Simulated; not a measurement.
# BSiHCl (doublet): one geometry, many settings

Aim: run BSiHCl (doublet) at one geometry under a spread of methods and options, and see what each costs and gives.

Computed with an electronic-structure code, Gaussian basis. Level: the settings change from run to run.

17 further runs of the same task are left out: 5 that didn't finish, 12 set aside as unsound or not needed. Runs told in other sessions of the task aren't counted.

### 1 The system

The geometry is a PBE0/def2-TZVP stationary point (not a proven minimum).

4 atoms, charge 0, spin multiplicity 2.

Atoms are counted from 1 here; the program's logs count them from 0.

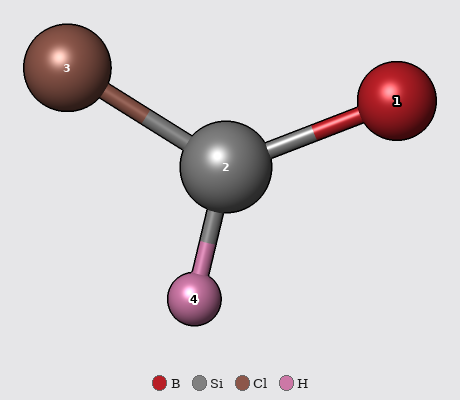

The geometry (boron red, silicon grey, chlorine brown, hydrogen pink); atoms are numbered from 1 in the order of the file.

As a file:

```xyz
4
charge 0, multiplicity 2
B     0.0000   -0.7748    2.2980
Si    0.0000    0.4264    0.6909
Cl    0.0000   -0.1559   -1.2692
H     0.0000    1.9148    0.7450
```

### 2 MP2 on UHF/cc-pVDZ

Input file in.yaml:

```yaml
crystal:
  periodic: [false, false, false]
  atoms:
    - {symbol: B, position_ang: [0.000000, -0.774798, 2.297978]}
    - {symbol: Si, position_ang: [0.000000, 0.426352, 0.690864]}
    - {symbol: Cl, position_ang: [0.000000, -0.155923, -1.269218]}
    - {symbol: H, position_ang: [0.000000, 1.914765, 0.744971]}
basis:
  gaussian: {orbitals: cc-pVDZ}
magnetization: {spin_polarized: true, initial_magnetization: 1}
correlation: {method: mp2, electrons: outside_noble_gas}
```

Started as:

```
> dft run in.yaml --threads 1 --pin off --events-out ev --progress --plain --max-ram 2393MiB
```

Output:

```text
Functional definition: HF
  name "HF"
  cite "Fock, Z. Phys. 61, 126 (1930) doi:10.1007/BF01340294"
  parent pbe
  exchange = exact_x
  correlation = 0
554 factors; integrals over basis functions are off by at most 1.2e-3 eV
mean field evaluation 1: about -21048.8613 eV, gradient 9.1e0 eV
mean field evaluation 2: about -21048.8971 eV, gradient 9.2e0 eV
mean field evaluation 4: about -21049.9410 eV, gradient 1.6e0 eV
mean field evaluation 8: about -21050.0035 eV, gradient 3.8e-1 eV
mean field evaluation 16: about -21050.3159 eV, gradient 1.2e0 eV
mean field evaluation 32: about -21050.0149 eV, gradient 2.2e-1 eV
mean field evaluation 64: about -21050.0349 eV, gradient 1.3e-6 eV
mean field evaluation 96: about -21048.6449 eV, gradient 7.8e-1 eV
mean field evaluation 128: about -21049.6564 eV, gradient 4.2e0 eV
mean field -21050.37212673 eV, -773.5869072026 hartree, gradient 2.1e-6 eV, S^2 1.428818; 12 other end points of the search recorded, 0 dependent functions left out
11 core orbitals not correlated: weight in the atoms' cores, before any rotation towards them, 1.000 or more for the frozen orbitals, at most 0.000 for the correlated occupied ones
reference -21050.37212673 eV, -773.5869072026 hartree; 8, 7 occupied and 36, 37 virtual orbitals, 554 factors
second order -6.90338309 eV of doubles, -0.00000000 eV of singles
Total energy: -21057.27550982 eV, -773.8406018518 hartree
```

Run time: 5.5 s. Hardware: 1 thread of Intel Xeon Platinum 8259CL at 2.50GHz, shared host.

From the report: ⟨S²⟩ of the determinant 1.429 (pure doublet: 0.75). The determinant of MP2 (⟨S²⟩ 1.43) is far from a pure spin state, so its energy mixes those of several spin states; that is harmless only where they are near-degenerate.

### 3 CISD/cc-pVDZ

Changes to in.yaml since step 2:

```diff
@@ -9,3 +9,5 @@
   gaussian: {orbitals: cc-pVDZ}
-magnetization: {spin_polarized: true, initial_magnetization: 1}
-correlation: {method: mp2, electrons: outside_noble_gas}
+magnetization: {spin_polarized: false, initial_magnetization: 1}
+correlation: {active_space: {ras: {orbitals: [7, 1, 36], electrons: 15, max_holes: 2, max_particles: 2}, fixed_orbitals: true}}
+scf: {lower_state_search: light}
+output: {forces: true}
```

The command is unchanged.

Output (excerpt; [...] marks lines left out):

```text
Functional definition: HF
  name "HF"
  cite "Fock, Z. Phys. 61, 126 (1930) doi:10.1007/BF01340294"
  parent pbe
[...]
554 factors; integrals over basis functions are off by at most 1.2e-3 eV
[...]
mean field -21049.92528947 eV, -773.5704862361 hartree, gradient 2.3e-6 eV, S^2 0.750000; 6 other end points of the search recorded, 0 dependent functions left out
reference -21049.92528947 eV, -773.5704862361 hartree; 19, 18 occupied and 36, 37 virtual orbitals, 554 factors
state -21057.59096385 eV, -773.8521945736 hartree
[...]
Total energy: -21057.59096385 eV, -773.8521945736 hartree
Atom 0 at     0.000000    -0.774798     2.297978 Å, force     0.000000    -0.563688     0.742099 eV/Å
Atom 1 at     0.000000     0.426352     0.690864 Å, force    -0.000000     0.805222    -0.110492 eV/Å
Atom 2 at     0.000000    -0.155923    -1.269218 Å, force    -0.000000    -0.214869    -0.649674 eV/Å
Atom 3 at     0.000000     1.914765     0.744971 Å, force     0.000000    -0.026665     0.018067 eV/Å
Dipole moment:    -0.000000     0.336103    -0.213480 e Å
```

Run time: 24 s. Hardware: 1 thread of Intel Xeon Platinum 8259CL at 2.50GHz, shared host; peak memory 0.25 GiB.

From the report: 86,646 determinants.

### 4 MP2 on UHF/cc-pVDZ

Changes to in.yaml since step 3:

```diff
@@ -9,4 +9,4 @@
   gaussian: {orbitals: cc-pVDZ}
-magnetization: {spin_polarized: false, initial_magnetization: 1}
-correlation: {active_space: {ras: {orbitals: [7, 1, 36], electrons: 15, max_holes: 2, max_particles: 2}, fixed_orbitals: true}}
+magnetization: {spin_polarized: true, initial_magnetization: 1}
+correlation: {method: mp2, electrons: outside_noble_gas}
 scf: {lower_state_search: light}
```

Launched as before.

Output (excerpt; [...] marks lines left out):

```text
Functional definition: HF
  name "HF"
  cite "Fock, Z. Phys. 61, 126 (1930) doi:10.1007/BF01340294"
  parent pbe
[...]
554 factors; integrals over basis functions are off by at most 1.2e-3 eV
[...]
mean field -21050.37212673 eV, -773.5869072026 hartree, gradient 2.1e-6 eV, S^2 1.428818; 12 other end points of the search recorded, 0 dependent functions left out
11 core orbitals not correlated: weight in the atoms' cores, before any rotation towards them, 1.000 or more for the frozen orbitals, at most 0.000 for the correlated occupied ones
reference -21050.37212673 eV, -773.5869072026 hartree; 8, 7 occupied and 36, 37 virtual orbitals, 554 factors
second order -6.90338309 eV of doubles, -0.00000000 eV of singles
[...]
Total energy: -21057.27550982 eV, -773.8406018518 hartree
Atom 0 at     0.000000    -0.774798     2.297978 Å, force     0.000000    -0.081390     0.100203 eV/Å
Atom 1 at     0.000000     0.426352     0.690864 Å, force    -0.000000     0.282255     0.439072 eV/Å
Atom 2 at     0.000000    -0.155923    -1.269218 Å, force    -0.000000    -0.173036    -0.545654 eV/Å
Atom 3 at     0.000000     1.914765     0.744971 Å, force     0.000000    -0.027830     0.006379 eV/Å
Dipole moment:     0.000000     0.327563    -0.194291 e Å
```

Wall time 6.5 s (1 thread of Intel Xeon Platinum 8259CL at 2.50GHz, shared host).

From the report: ⟨S²⟩ of the determinant 1.429 (pure doublet: 0.75). The determinant of MP2 (⟨S²⟩ 1.43) is far from a pure spin state, so its energy mixes those of several spin states; that is harmless only where they are near-degenerate.

### 5 CCSD/cc-pVDZ

Changes to in.yaml since step 4:

```diff
@@ -9,5 +9,5 @@
   gaussian: {orbitals: cc-pVDZ}
-magnetization: {spin_polarized: true, initial_magnetization: 1}
-correlation: {method: mp2, electrons: outside_noble_gas}
-scf: {lower_state_search: light}
-output: {forces: true}
+magnetization: {spin_polarized: false, initial_magnetization: 1}
+hamiltonian: {xc: {name: B3LYP}}
+correlation: {method: ccsd, electrons: outside_noble_gas, diis_vectors: 1}
+scf: {lower_state_search: off}
```

Launched as before.

Output (excerpt; [...] marks lines left out):

```text
Functional definition: B3LYP
  name "B3LYP"
  cite "Stephens, Devlin, Chabalowski & Frisch, J. Phys. Chem. 98, 11623 (1994) doi:10.1021/j100096a001"
  cite "Becke, Phys. Rev. A 38, 3098 (1988) doi:10.1103/PhysRevA.38.3098"
  cite "Lee, Yang & Parr, Phys. Rev. B 37, 785 (1988) doi:10.1103/PhysRevB.37.785"
  cite "Vosko, Wilk & Nusair, Can. J. Phys. 58, 1200 (1980) doi:10.1139/p80-159"
[...]
554 factors; integrals over basis functions are off by at most 1.2e-3 eV
[...]
mean field -21089.76556242 eV, -775.0345892624 hartree, gradient 7.0e-6 eV, S^2 0.750000; 0 other end points of the search recorded, 0 dependent functions left out
11 core orbitals not correlated: weight in the atoms' cores, before any rotation towards them, 1.000 or more for the frozen orbitals, at most 0.000 for the correlated occupied ones
reference -21049.43368293 eV, -773.5524200292 hartree; 8, 7 occupied and 36, 37 virtual orbitals, 554 factors
second order -7.76624262 eV of doubles, -0.30359559 eV of singles
cycle   1  -8.65805197 eV  change   -5.9e-1 eV  update   8.8e-2
[...]
cycle  50  -9.06338668 eV  change   -1.2e-6 eV  update   1.9e-5
Total energy: -21058.49706961 eV, -773.8854933463 hartree
Checks for a lower state left out: stability, starts, cluster_reference, orbital_swaps, neighbouring_geometries, increment
```

It took 4.2 s on 1 thread of Intel Xeon Platinum 8259CL at 2.50GHz, shared host.

From the report: correlation -9.0634 eV; T1 0.019; largest double amplitude 0.10. The orbitals are Kohn-Sham ones, so correlation energy and T1 don't compare with those on Hartree-Fock orbitals.

### 6 CCSD on UHF/cc-pVDZ

Input file in.yaml:

```yaml
crystal:
  periodic: [false, false, false]
  atoms:
    - {symbol: B, position_ang: [0.000000, -0.774798, 2.297978]}
    - {symbol: Si, position_ang: [0.000000, 0.426352, 0.690864]}
    - {symbol: Cl, position_ang: [0.000000, -0.155923, -1.269218]}
    - {symbol: H, position_ang: [0.000000, 1.914765, 0.744971]}
basis:
  gaussian: {orbitals: cc-pVDZ}
magnetization: {spin_polarized: true, initial_magnetization: 1}
correlation: {method: ccsd, electrons: outside_noble_gas}
```

The command is unchanged.

Output (excerpt; [...] marks lines left out):

```text
Functional definition: HF
  name "HF"
  cite "Fock, Z. Phys. 61, 126 (1930) doi:10.1007/BF01340294"
  parent pbe
[...]
554 factors; integrals over basis functions are off by at most 1.2e-3 eV
[...]
mean field -21050.37212673 eV, -773.5869072026 hartree, gradient 2.1e-6 eV, S^2 1.428818; 22 other end points of the search recorded, 0 dependent functions left out
determinant -21050.37212673 eV, -773.5869072026 hartree, with singles and doubles -21058.51745355 eV, -773.8862424423 hartree
determinant -21050.34039131 eV, -773.5857409473 hartree, with singles and doubles -21058.51040843 eV, -773.8859835387 hartree
determinant -21050.03490121 eV, -773.5745143934 hartree, with singles and doubles -21057.88214120 eV, -773.8628951440 hartree
determinant -21049.91164129 eV, -773.5699846749 hartree, with singles and doubles -21058.09091064 eV, -773.8705672793 hartree
[...]
determinant -21049.91164129 eV, -773.5699846749 hartree, with singles and doubles -21058.12123510 eV, -773.8716816828 hartree
determinant -21049.38499284 eV, -773.5506307012 hartree, with singles and doubles -21058.12290601 eV, -773.8717430876 hartree
determinant -21050.08182078 eV, -773.5762386556 hartree, with singles and doubles -21058.56209168 eV, -773.8878828631 hartree
determinant -21050.01287595 eV, -773.5737049801 hartree, with singles and doubles -21058.63299062 eV, -773.8904883510 hartree
11 core orbitals not correlated: weight in the atoms' cores, before any rotation towards them, 1.000 or more for the frozen orbitals, at most 0.000 for the correlated occupied ones
reference -21050.37212673 eV, -773.5869072026 hartree; 8, 7 occupied and 36, 37 virtual orbitals, 554 factors
second order -6.90338309 eV of doubles, -0.00000000 eV of singles
cycle   1  -8.24096244 eV  change    3.6e-6 eV  update   6.1e-6
[...]
cycle   6  -8.24092766 eV  change    7.0e-6 eV  update   2.2e-6
Total energy: -21058.61305439 eV, -773.8897557081 hartree
```

Run time: 34 s. Hardware: 1 thread of Intel Xeon Platinum 8259CL at 2.50GHz, shared host.

From the report: ⟨S²⟩ of the determinant 1.429 (pure doublet: 0.75); correlation -8.2409 eV; T1 0.077; largest double amplitude 0.10. The determinant of CCSD (⟨S²⟩ 1.43) is far from a pure spin state, so its energy mixes those of several spin states; that is harmless only where they are near-degenerate.

[end of part 1 of 2]
